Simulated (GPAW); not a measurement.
```
Si
1.0
     2.54367   -0.00041   -0.00025
    -1.27149    2.20241    0.00051
    -0.00024    0.00035    2.43153
Si
1
Direct
  0.00000 0.00000 0.00000
```

Space group P6/mmm; a structure from a database of computed crystals, not necessarily the ambient phase; computed pressure about 5 GPa in this cell.

These are results of GPAW, Kohn-Sham DFT of a periodic cell, revPBE with D3(BJ), GPAW PAW data sets (gpaw-data 1.2.1), not measurements.

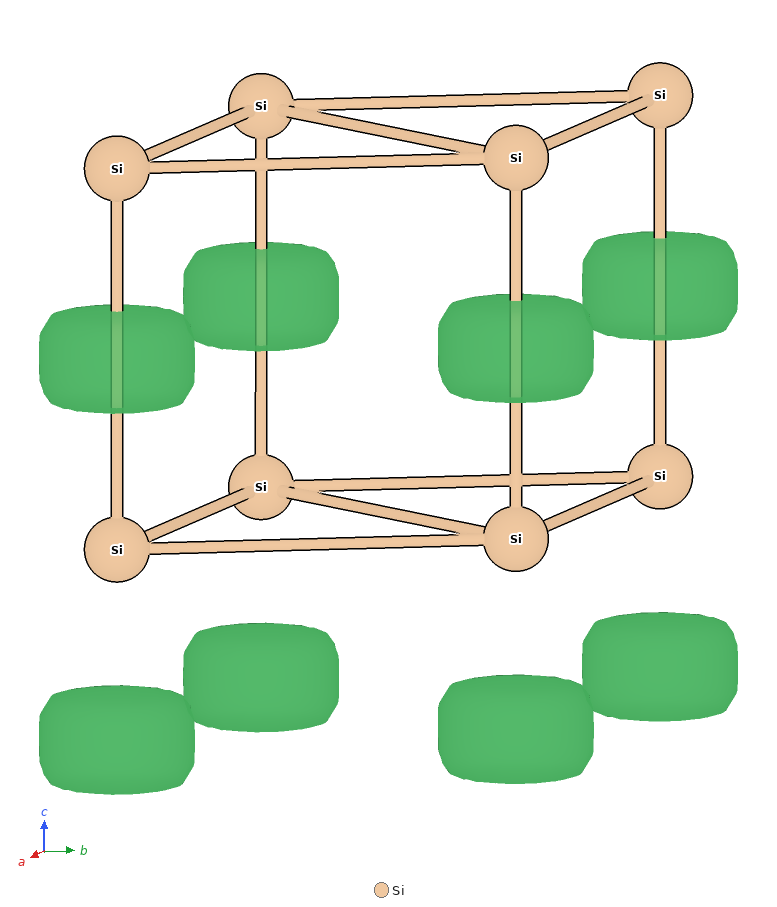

Si. Isosurface of the electron localisation function at 0.75 (green), seen slightly off an axis. Only the valence region is drawn (cores and ρ < 0.01 e/Å³ removed). Sticks mark near contacts.

Core electrons are frozen (PAW), and the valence fields are smoothed inside the atomic spheres.

**Where are the electrons localised?**

The surface consists of one region between bonded Si–Si atoms (shared pairs), counted in one cell of 1 atoms. Regions shared between cells count once.

Values along the shortest contacts:
Si–Si (2.43 Å): the ELF peaks at about 0.90 between the atoms. Si–Si (2.54 Å): the ELF peaks at about 0.70 between the atoms.

Timing: the revPBE+D3(BJ) cell relaxation behind this needed 8.1 min of wall time on one thread of AMD EPYC 7B13 (Zen 3). The host was shared with other jobs, which can slow a run.
